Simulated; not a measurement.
## A convergence test on SrZrS3 (Pnma): k mesh of the density

Aim: see how gap, energy and time of SrZrS3 (Pnma) follow the k mesh of the density.

Calculated with an electronic-structure code; DFT, LDA, plane waves, PAW.

### Step 1. The starting structure

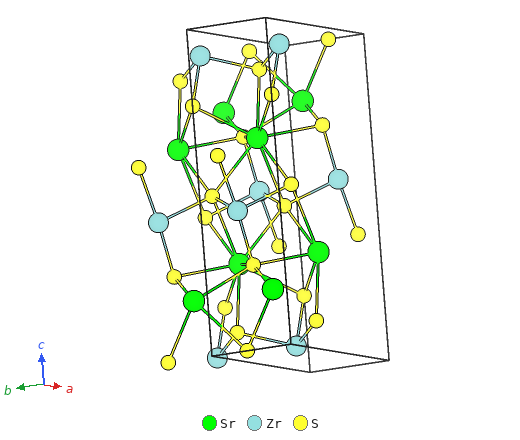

Start, viewed from a free direction; strontium green, zirconium light teal, sulfur yellow. 1×2×1 cells are drawn.

Geometry: measured lattice cell, ions relaxed with LDA; the structure entry is the Materials Project's. The runs that relaxed it are not among those shown. The default PAW set here is soft_2. Its files were made with PBE.

### Step 2. k mesh of the density: 2×2×1

Input file input.yaml:

```yaml
crystal:
  lattice:
    - [8.504, 0.0, 0.0]
    - [0.0, 3.82, 0.0]
    - [0.0, 0.0, 13.917]
  atoms:
    - { symbol: Sr, position: [0.0639569214, 0.25, 0.1809669381] }
    - { symbol: Sr, position: [0.9360430786, 0.75, 0.8190330619] }
    - { symbol: Sr, position: [0.5639569214, 0.25, 0.3190330619] }
    - { symbol: Sr, position: [0.4360430786, 0.75, 0.6809669381] }
    - { symbol: Zr, position: [0.6733195084, 0.75, 0.0554089722] }
    - { symbol: Zr, position: [0.1733195084, 0.75, 0.4445910278] }
    - { symbol: Zr, position: [0.8266804916, 0.25, 0.5554089722] }
    - { symbol: Zr, position: [0.3266804916, 0.25, 0.9445910278] }
    - { symbol: S, position: [0.6626735706, 0.75, 0.4842720894] }
    - { symbol: S, position: [0.2073511067, 0.25, 0.7845789573] }
    - { symbol: S, position: [0.4866046343, 0.25, 0.1053468156] }
    - { symbol: S, position: [0.9866046343, 0.25, 0.3946531844] }
    - { symbol: S, position: [0.3373264294, 0.25, 0.5157279106] }
    - { symbol: S, position: [0.0133953657, 0.75, 0.6053468156] }
    - { symbol: S, position: [0.1626735706, 0.75, 0.0157279106] }
    - { symbol: S, position: [0.7073511067, 0.25, 0.7154210427] }
    - { symbol: S, position: [0.2926488933, 0.75, 0.2845789573] }
    - { symbol: S, position: [0.7926488933, 0.75, 0.2154210427] }
    - { symbol: S, position: [0.8373264294, 0.25, 0.9842720894] }
    - { symbol: S, position: [0.5133953657, 0.75, 0.8946531844] }
kpoints:
  mp_grid: { grid: [2, 2, 1] }
  band_path:
    path:
      - [0.0, 0.0, 0.0]
      - [0.5, 0.0, 0.0]
      - [0.5, 0.5, 0.0]
      - [0.0, 0.5, 0.0]
      - [0.0, 0.0, 0.5]
      - [0.5, 0.0, 0.5]
      - [0.5, 0.5, 0.5]
      - [0.0, 0.5, 0.5]
    npoints: 1
hamiltonian:
  xc: lda
scf:
  occupations: { method: fixed }
  n_extra_bands: 10
output:
  eigenvalues: true
```

The run is started by

```
dft run input.yaml --threads 3 --pin off --max-ram 92160MiB --backend cuda --events-out ev --progress --plain --runs-dir out --devices 1 --max-vram 13GiB
```

Numbers of over 12 decimals in the logs are rounded to 6 here.

The log of the run:

```text
scf.n_extra_bands = 10 over 80 filled bands (N_el = 160.0): the run solves 90 bands
GPUs: using 1 of 1 available (devices: 1).
Engine: dft, x86_64-unknown-linux-gnu
Pseudopotentials: kind: paw
Pseudopotential: Sr, paw, valence charge 10, recommended cutoff 420 eV (normal), Sr.paw
Pseudopotential: Zr, paw, valence charge 12, recommended cutoff 420 eV (normal), Zr.paw
Pseudopotential: S, paw, valence charge 6, recommended cutoff 420 eV (normal), S.paw
Functional definition: SPW92
  exchange = slater_x
  correlation = pw_c
concurrent solve slots: 2 of 3 are kept, ahead of what memory takes: no pass of the eigensolver takes more rounds on 2
device memory: the entry about to start is reckoned to put 4.5 GiB on a device that reports 47.9 GiB free (of which the cap on the GPU budget leaves the run 13.0 GiB)
GPU FFT provider: cuFFT
GPU libraries: cuBLAS 13.8.2, cuFFT 12.4.0, cuSOLVER 12.3.4
Crystal: 20 atoms, lattice volume = 452.098 Å³
Basis set: ecut = 420 eV, 8843 PW (Γ)
Bands: 90, of which v1, the nominal top of the filled ones, is band 80 counted from 1 (79 counted from 0)
Symmetry: 8 space group operations
Space group: Pnma (ITA 62), of the structure as read, at distance tolerance 7.7e-5 Å
k-points: 4
Non-local potential: Sr, projectors of the file, l = 0: 3, l = 1: 2, l = 2: 2
Non-local potential: Zr, projectors of the file, l = 0: 3, l = 1: 2, l = 2: 2, l = 3: 2
Non-local potential: S, projectors of the file, l = 0: 2, l = 1: 2, l = 2: 2
PAW form: soft (Blöchl's): semilocal exchange-correlation on the pseudo side does not see the compensation charge
PAW frozen core: Sr, regenerated for the run's functional, and the local potential with it (the file was generated under x = pbe(κ = 0.804, μ = 0.219515), c = pbe(β = 0.066725))
PAW frozen core: Zr, regenerated for the run's functional, and the local potential with it (the file was generated under x = pbe(κ = 0.804, μ = 0.219515), c = pbe(β = 0.066725))
PAW frozen core: S, regenerated for the run's functional, and the local potential with it (the file was generated under x = pbe(κ = 0.804, μ = 0.219515), c = pbe(β = 0.066725))
PAW one-centre angular grid: Sr, 110 points (default); XC on 64 Gauss nodes
PAW one-centre angular grid: Zr, 590 points (default); XC on 64 Gauss nodes
PAW one-centre angular grid: S, 110 points (default); XC on 64 Gauss nodes
Initial density: superposition of atomic densities (neutral atoms: chi_scale 0, normalization atom), corrected by the library's trained network
Initial wavefunctions: pseudopotential atomic-orbital guess
GPU buffer pool allocated for 155520 grid points (all kernels)
GPU transforms: local potential and band sums: pruned to the plane-wave sphere, on 60×25×96
Functional: x = slater, c = lda
SCF iter   1: F=—  HF=-40557.805006 eV  |F-HF|=—  |Δ(HF+E_count)|=         —  Δρ=6.12e-3  dr2=1.32e-1  ethr=1.77e-3  ⟨swp⟩=5.0  Hψ=1446  notcnv=0  defer=26
preconditioner: auto → Resta (q_TF=auto, 2.295 Å⁻¹)  ε∞=5.5  [insulator: Δε(μ)=0.291 eV  Ē_g=8.984 eV  n_scr=102 (ndim 8)  ℏωp=19.1 eV  f_vac=0.000  ε∞_Penn≈5.5]
SCF iter   2: F=—  HF=-40557.783731 eV  |F-HF|=—  |Δ(HF+E_count)|=   2.13e-2  Δρ=3.21e-3  dr2=3.58e-2  ethr=8.23e-5  ⟨swp⟩=2.5  Hψ=637  notcnv=0  defer=30
SCF iter   3: F=—  HF=-40557.775816 eV  |F-HF|=—  |Δ(HF+E_count)|=   7.92e-3  Δρ=9.69e-4  dr2=7.01e-3  ethr=2.24e-5  ⟨swp⟩=3.2  Hψ=481  notcnv=0  defer=30
SCF iter   4: F=—  HF=-40557.774217 eV  |F-HF|=—  |Δ(HF+E_count)|=   1.60e-3  Δρ=2.23e-4  dr2=2.98e-4  ethr=4.38e-6  ⟨swp⟩=2.0  Hψ=490  notcnv=0  defer=30
SCF iter   5: F=—  HF=-40557.774761 eV  |F-HF|=—  |Δ(HF+E_count)|=   5.44e-4  Δρ=7.23e-5  dr2=4.07e-5  ethr=1.86e-7  ⟨swp⟩=2.0  Hψ=584  notcnv=0  defer=30
SCF iter   6: F=—  HF=-40557.774220 eV  |F-HF|=—  |Δ(HF+E_count)|=   5.41e-4  Δρ=2.11e-5  dr2=3.33e-6  ethr=2.54e-8  ⟨swp⟩=2.0  Hψ=520  notcnv=0  defer=25
SCF iter   7: F=—  HF=-40557.774220 eV  |F-HF|=—  |Δ(HF+E_count)|=   2.38e-7  Δρ=6.21e-6  dr2=2.38e-7  ethr=2.08e-9  ⟨swp⟩=2.0  Hψ=535  notcnv=0  defer=25
SCF iter   8: F=-40557.774220 eV  HF=-40557.774220 eV  |F-HF|=1.12e-8  |Δ(HF+E_count)|=   1.63e-9  Δρ=1.61e-6  dr2=1.83e-8  ethr=6.25e-11  ⟨swp⟩=12.5  Hψ=1676  notcnv=0
SCF 1 converged in 8 iterations: F = -40557.774220 eV  dr2 = 1.83e-8
[...]
device memory: the entry about to start is reckoned to put 4.3 GiB on a device that reports 41.5 GiB free (of which the cap on the GPU budget leaves the run 13.0 GiB)
NSCF: frozen V_eff on 8 k-points
SCF converged after 8 iterations
Free energy (F): -40557.774220 eV
Harris-Foulkes:  -40557.774220 eV  (|F-HF|=1.12e-8)
Internal energy: -40557.774220 eV  (E = F + TS)
E sigma→0 (E₀):  -40557.774220 eV
Fermi energy:    7.985910 eV
--- Per-component energies (eV) ---
  E_band       = -908.038236
  E_kinetic    = 3611.248545
  E_local      = -7338.894068  (includes V_loc(G=0)·N_el)
  E_nonlocal   = 1502.097831
  E_hartree    = 2181.321756
  E_xc         = -2493.484812
  E_vxc        = -2475.553555  (∫ρ·V_xc dr)
  E_paw        = -28607.759539  (= ΣΔE_a)
  E_vpaw       = -569.580049  (= ΣTr[D̂ρ^β])
  E_aug_tail   = 0.000101  (compensation charges beyond the density's cutoff)
  E_ewald      = -9416.800550
  E_core_change = 4.496516  (= ΣΔE_core)
  E_smearing   = -0.000000  (= −TS)
  E_closure    = -0.000000  (closes the sum)
  Σ components = -40557.774220   (vs F -40557.774220, Δ=0.00e0)
--- Band table (eV) ---
  k-point 0: bands = [... 76 lower, 7.5000, 7.5069, 7.7649, 7.9859, 8.2924, 8.6243, 9.2270, 9.2809, ... 6 higher]
  k-point 1: bands = [... 76 lower, 6.7668, 6.7668, 6.8674, 6.8674, 9.2190, 9.2190, 9.4805, 9.4805, ... 6 higher]
  k-point 2: bands = [... 76 lower, 7.1229, 7.1229, 7.1743, 7.1743, 8.8188, 8.8188, 8.9322, 8.9322, ... 6 higher]
  k-point 3: bands = [... 76 lower, 6.6148, 6.6148, 6.6148, 6.6148, 9.4861, 9.4861, 9.4861, 9.4861, ... 6 higher]
```

The job ended after 7.2 s (1 × NVIDIA H100 80GB HBM3 (shared by 6 runs) with 3 threads of AMD EPYC 7R13 (Zen 3), shared host; peak memory 0.98 GiB; 5.4 s of CPU time).

This step gave:

```yaml
gap: 0.3065 eV
valence_top_at: Γ
conduction_bottom_at: Γ
least_direct_gap: 0.3065 eV
```

The gap is direct, at Γ.

### Step 3. k mesh of the density: 2×4×2

input.yaml, as its differences from that of step 2:

```diff
@@ -27,3 +27,3 @@
 kpoints:
-  mp_grid: { grid: [2, 2, 1] }
+  mp_grid: { grid: [2, 4, 2] }
   band_path:
```

The log of the run:

```text
[...]
GPUs: using 1 of 1 available (devices: 1).
[...]
GPU FFT provider: cuFFT
GPU libraries: cuBLAS 13.8.2, cuFFT 12.4.0, cuSOLVER 12.3.4
Crystal: 20 atoms, lattice volume = 452.098 Å³
Basis set: ecut = 420 eV, 8843 PW (Γ)
Bands: 90, of which v1, the nominal top of the filled ones, is band 80 counted from 1 (79 counted from 0)
[... 1 set-up line as in the run before ...]
[...]
k-points: 12 of 16
[...]
--- Band table (eV; the first three rows and the last of 12) ---
  k-point 0: bands = [... 76 lower, 7.4701, 7.4813, 7.7069, 7.9305, 8.3034, 8.6335, 9.2471, 9.3003, ... 6 higher]
  k-point 1: bands = [... 76 lower, 7.3305, 7.3305, 7.8108, 7.8108, 8.4491, 8.4491, 9.2904, 9.2904, ... 6 higher]
  k-point 2: bands = [... 76 lower, 6.7614, 6.9449, 7.0336, 7.1966, 9.3377, 9.3660, 9.7376, 9.7682, ... 6 higher]
  k-point 11: bands = [... 76 lower, 6.7582, 6.7582, 6.7582, 6.7582, 9.4588, 9.4588, 9.4588, 9.4588, ... 6 higher]
[key lines of the parts left out:]
SCF converged after 8 iterations
Free energy (F): -40559.086028 eV
Fermi energy:    7.930452 eV
```

Wall time 11 s (1 × NVIDIA H100 80GB HBM3 (shared by 6 runs) with 3 threads); peak memory 0.99 GiB.

Numbers from this step:

```yaml
gap: 0.3730 eV
valence_top_at: Γ
conduction_bottom_at: Γ
least_direct_gap: 0.3730 eV
```

The gap is 0.373 eV, +0.066 eV from the run before at this level.

### Step 4. k mesh of the density: 4×6×2 (the default)

input.yaml, as its differences from that of step 3:

```diff
@@ -27,14 +27,10 @@
 kpoints:
-  mp_grid: { grid: [2, 4, 2] }
+  mp_grid: { grid: [4, 6, 2] }
   band_path:
     path:
-      - [0.0, 0.0, 0.0]
-      - [0.5, 0.0, 0.0]
-      - [0.5, 0.5, 0.0]
-      - [0.0, 0.5, 0.0]
-      - [0.0, 0.0, 0.5]
-      - [0.5, 0.0, 0.5]
-      - [0.5, 0.5, 0.5]
-      - [0.0, 0.5, 0.5]
-    npoints: 1
+      - [[0.0, 0.0, 0.0], [0.5, 0.0, 0.0], [0.5, 0.5, 0.0], [0.0, 0.5, 0.0], [0.0, 0.0, 0.0], [0.0, 0.0, 0.5], [0.5, 0.0, 0.5], [0.5, 0.5, 0.5], [0.0, 0.5, 0.5], [0.0, 0.0, 0.5]]
+      - [[0.5, 0.0, 0.0], [0.5, 0.0, 0.5]]
+      - [[0.0, 0.5, 0.0], [0.0, 0.5, 0.5]]
+      - [[0.5, 0.5, 0.0], [0.5, 0.5, 0.5]]
+    npoints: 10
 hamiltonian:
@@ -42,3 +38,3 @@
 scf:
-  occupations: { method: fixed }
+  occupations: { method: fermi_dirac, width: 0.02 }
   n_extra_bands: 10
@@ -46 +42,5 @@
   eigenvalues: true
+  write_density: true
+  write_potential: true
+  elf: true
+  volumetric_format: npy
```

The log of the run:

```text
[...]
GPUs: using 1 of 1 available (devices: 1).
[...]
GPU FFT provider: cuFFT
GPU libraries: cuBLAS 13.8.2, cuFFT 12.4.0, cuSOLVER 12.3.4
Crystal: 20 atoms, lattice volume = 452.098 Å³
Basis set: ecut = 420 eV, 8843 PW (Γ)
Bands: 90, of which v1, the nominal top of the filled ones, is band 80 counted from 1 (79 counted from 0)
[... 1 set-up line as in the run before ...]
[...]
k-points: 24 of 48
[...]
--- Band table (eV; the first three rows and the last of 24) ---
  k-point 0: bands = [... 76 lower, 7.4662, 7.4790, 7.7036, 7.9269, 8.3059, 8.6358, 9.2505, 9.3037, ... 6 higher]
  k-point 1: bands = [... 76 lower, 7.3263, 7.3263, 7.8074, 7.8074, 8.4516, 8.4516, 9.2937, 9.2937, ... 6 higher]
  k-point 2: bands = [... 76 lower, 6.9342, 7.2625, 7.3989, 7.4783, 8.9604, 9.0488, 9.6921, 9.8412, ... 6 higher]
  k-point 23: bands = [... 76 lower, 6.7558, 6.7558, 6.7558, 6.7558, 9.4608, 9.4608, 9.4608, 9.4608, ... 6 higher]
[key lines of the parts left out:]
SCF converged after 8 iterations
Free energy (F): -40559.154439 eV
Fermi energy:    8.116412 eV
```

Wall time 17 s (1 × NVIDIA H100 80GB HBM3 (shared by 6 runs) with 3 threads); peak memory 1.4 GiB.

Numbers from this step:

| Property | Result |
| --- | --- |
| gap | 0.3790 eV |
| valence top at | Γ |
| conduction bottom at | Γ |
| least direct gap | 0.3790 eV |

The gap is 0.379 eV, +0.006 eV from the run before at this level.

### Step 5. k mesh of the density: 4×10×4

input.yaml, as its differences from that of step 4:

```diff
@@ -27,10 +27,14 @@
 kpoints:
-  mp_grid: { grid: [4, 6, 2] }
+  mp_grid: { grid: [4, 10, 4] }
   band_path:
     path:
-      - [[0.0, 0.0, 0.0], [0.5, 0.0, 0.0], [0.5, 0.5, 0.0], [0.0, 0.5, 0.0], [0.0, 0.0, 0.0], [0.0, 0.0, 0.5], [0.5, 0.0, 0.5], [0.5, 0.5, 0.5], [0.0, 0.5, 0.5], [0.0, 0.0, 0.5]]
-      - [[0.5, 0.0, 0.0], [0.5, 0.0, 0.5]]
-      - [[0.0, 0.5, 0.0], [0.0, 0.5, 0.5]]
-      - [[0.5, 0.5, 0.0], [0.5, 0.5, 0.5]]
-    npoints: 10
+      - [0.0, 0.0, 0.0]
+      - [0.5, 0.0, 0.0]
+      - [0.5, 0.5, 0.0]
+      - [0.0, 0.5, 0.0]
+      - [0.0, 0.0, 0.5]
+      - [0.5, 0.0, 0.5]
+      - [0.5, 0.5, 0.5]
+      - [0.0, 0.5, 0.5]
+    npoints: 1
 hamiltonian:
@@ -38,3 +42,3 @@
 scf:
-  occupations: { method: fermi_dirac, width: 0.02 }
+  occupations: { method: fixed }
   n_extra_bands: 10
```

The log of the run:

```text
[...]
GPUs: using 1 of 1 available (devices: 1).
[...]
GPU FFT provider: cuFFT
GPU libraries: cuBLAS 13.8.2, cuFFT 12.4.0, cuSOLVER 12.3.4
Crystal: 20 atoms, lattice volume = 452.098 Å³
Basis set: ecut = 420 eV, 8843 PW (Γ)
Bands: 90, of which v1, the nominal top of the filled ones, is band 80 counted from 1 (79 counted from 0)
[... 1 set-up line as in the run before ...]
[...]
k-points: 54 of 160
[...]
--- Band table (eV; the first three rows and the last of 54) ---
  k-point 0: bands = [... 76 lower, 7.4654, 7.4786, 7.7033, 7.9265, 8.3065, 8.6364, 9.2513, 9.3046, ... 6 higher]
  k-point 1: bands = [... 76 lower, 7.3373, 7.4269, 7.7319, 7.8901, 8.3463, 8.5766, 9.2687, 9.3044, ... 6 higher]
  k-point 2: bands = [... 76 lower, 7.3255, 7.3255, 7.8070, 7.8070, 8.4522, 8.4522, 9.2946, 9.2946, ... 6 higher]
  k-point 53: bands = [... 76 lower, 6.7554, 6.7554, 6.7554, 6.7554, 9.4613, 9.4613, 9.4613, 9.4613, ... 6 higher]
[key lines of the parts left out:]
SCF converged after 8 iterations
Free energy (F): -40559.161423 eV
Fermi energy:    7.926481 eV
```

Run time: 21 s. Hardware: 1 × NVIDIA H100 80GB HBM3 (shared by 6 runs) with 3 threads; peak memory 1.7 GiB; 32 s of CPU time.

Numbers from this step:

* gap: 0.3800 eV
* valence top at: Γ
* conduction bottom at: Γ
* least direct gap: 0.3800 eV

The gap is 0.380 eV, +0.001 eV from the run before at this level.

### Step 6. The series

Differences are against the last row; a negative gap means that bands overlap, and a run with a band path holds that path's time. Times are wall times on 1 × NVIDIA H100 80GB HBM3 (shared by 6 runs) with 3 threads of AMD EPYC 7R13 (Zen 3), shared host, good to a factor of about two.

| k mesh of the density | gap (eV) | direct gap (eV) | gap error (eV) | energy error (meV/atom) | irreducible k | time |
| --- | --- | --- | --- | --- | --- | --- |
| 2×2×1 | 0.306 | 0.306 | −0.074 | +69.4 | 4 | 7.2 s |
| 2×4×2 | 0.373 | 0.373 | −0.007 | +3.8 | 12 | 11 s |
| 4×6×2 | 0.379 | 0.379 | −0.001 | +0.3 | 24 | 17 s |
| 4×10×4 | 0.380 | 0.380 | +0.000 | +0.0 | 54 | 21 s |

### Step 7. Summary of results

- 2×2×1: 0.306 eV
- 2×4×2: 0.373 eV
- 4×6×2: 0.379 eV
- 4×10×4: 0.380 eV

The gap holds to 0.02 eV from 2×4×2 on. At 2×2×1 the gap is off by −0.074 eV and the energy by +69 meV/atom. The gap is read over the mesh and added points near the edges, so meshes differ mainly through the density and, for a hybrid, the exchange operator.

[Paths, hosts, dates, memory and timing lines, banners, echoed tables and standing remarks are left out of the program output.]

[Logs are printed without paths, hosts, clocks, repeated set-up lines and the standing remarks that a program may print on its own settings, such as how far it seeks lower states.]

[Runs of the session that timed out or met a known fault of the program may be left out.]

[Cells called generated may have been cut or substituted from an entry of the Crystallography Open Database or the Materials Project.]

[Hosts, paths, dates, database ids (printed as entryN), source tags and the programs' standing remarks are cut or masked in the printed files.]
